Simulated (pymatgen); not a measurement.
# Reading strain from powder lines: MnSb₂S₄

MnSb₂S₄ in the monoclinic space group C2/m; a = 12.678 Å, b = 3.829 Å, c = 15.503 Å and β = 113.7° (computed by DFT). Kinematic patterns for Co Kα₁ radiation (1.7890 Å), computed for this cell and for copies with all axes scaled by −2.0 % and +1.0 %.

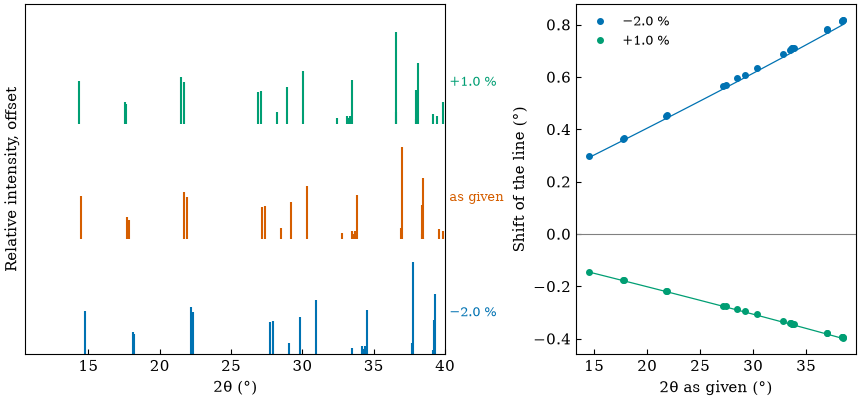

When every axis shrinks by 2.0 %, (002) at 14.48° moves by 0.30° and (313̄) at 38.48° by 0.82°. Differentiating Bragg's law gives Δ(2θ) = −2 tan θ · Δd/d (the curves on the right), so the same strain shifts lines at high angles most. That's why lattice constants are best taken from them. The structure is taken as given: this run doesn't tell whether it is the form that the compound takes at room conditions.

Run times and hardware (pymatgen, X-ray powder pattern, MnSb2S4): 3 runs, 2.3 to 4 s each, on 1 thread of Intel Xeon Platinum 8375C at 2.90GHz (Ice Lake), shared host.
